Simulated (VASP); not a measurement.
## InSbN2: pressure against volume scale, fitted and tested on a withheld row

System: InSbN2, 1 Sb, 1 In and 2 N in the cell, space group P3m1. It takes the structure of a Materials Project entry for InGaN2 (space group 156 there), with some of its atoms replaced by other elements, volume scaled by an estimate. From the study “InSbN2: structure and properties in VASP”.

Method: LDA; plane waves and PAW (Sb, In_d, N); invented cell (VASP 6.6.1). Settings shared by all rows: PAW datasets (Sb, In_d, N), PAW release LDA 64, 6×6×4 k-mesh, ENCUT 520 eV, ISMEAR 0, SIGMA 0.05 eV. Spin-orbit coupling is left out, and with elements this heavy it would split and shift bands near the Fermi level. The k-sampling is coarse for a metal, so the Fermi level, pressures and the shape of the cell carry errors. All values are for a static lattice at zero temperature.

The table, with one value held back:

| volume scale | pressure (GPa) |
| --- | --- |
| 0.94 | 8.77 |
| 0.96 | 5.52 |
| 0.98 | 2.62 |
| 1 | 0.01 |
| 1.02 | ? |
| 1.04 | -4.44 |
| 1.06 | -6.33 |

**Question.** Fit the rows given and predict the pressure at volume scale = 1.02.

**Law.** The bulk modulus is B = −dP/d ln V, and it changes with volume, so the pressure is fitted as a parabola in u = ln(V/1). In symbols, P = c0 + c1 u + c2 u², with pressure in GPa.

**Fit.** Least squares on 6 rows gives c0 = 7.2496e-4, c1 = -124.461 and c2 = 275.273.

| volume scale | u | computed | fit | computed − fit |
| --- | --- | --- | --- | --- |
| 0.94 | -0.061875 | 8.77 | 8.756 | 0.014 |
| 0.96 | -0.040822 | 5.52 | 5.540 | -0.020 |
| 0.98 | -0.020203 | 2.62 | 2.628 | -0.008 |
| 1 | 0 | 0.01 | 0.001 | 0.009 |
| 1.04 | 0.039221 | -4.44 | -4.457 | 0.017 |
| 1.06 | 0.058269 | -6.33 | -6.317 | -0.013 |

At V = 1, where u = 0, the slope gives B = −dP/d ln V = 124 GPa. The fit crosses zero pressure at u = 5.8e-6, V = 1.

Shape and fractional positions are held, so this modulus can lie above that of a cell free to relax.

**Prediction.** At volume scale = 1.02, u = 0.019803, so the law predicts -2.356 GPa. The computed value is -2.34 GPa, 0.016 above the prediction (0.7 % of it). The row lies between fitted rows, so this is an interpolation. The miss is about equal to the rms residual of the fit, 0.014.

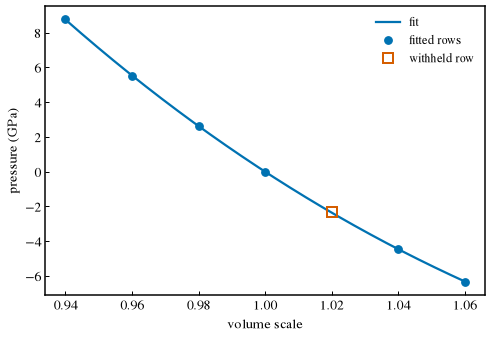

The rows, the fitted law and the withheld row.

Measured cost of this study's runs, whether or not they are used above (VASP, SCF, LDA, InSbN2, 4 atoms, k-mesh 6×6×4, cutoff 520 eV): 7 runs, 19 to 25 s each, on 2 MPI ranks of Intel Xeon Platinum 8375C at 2.90GHz (Ice Lake), shared host.

[Hosts, paths, dates, database ids (printed as entryN), source tags and the programs' standing remarks are cut or masked in the printed files.]

[A measured line is paired with the nearest computed mode of its activity, which favours agreement.]

[In band tables of VASP the shares of atoms and orbitals are scaled to a sum of 1 inside the atoms' spheres.]
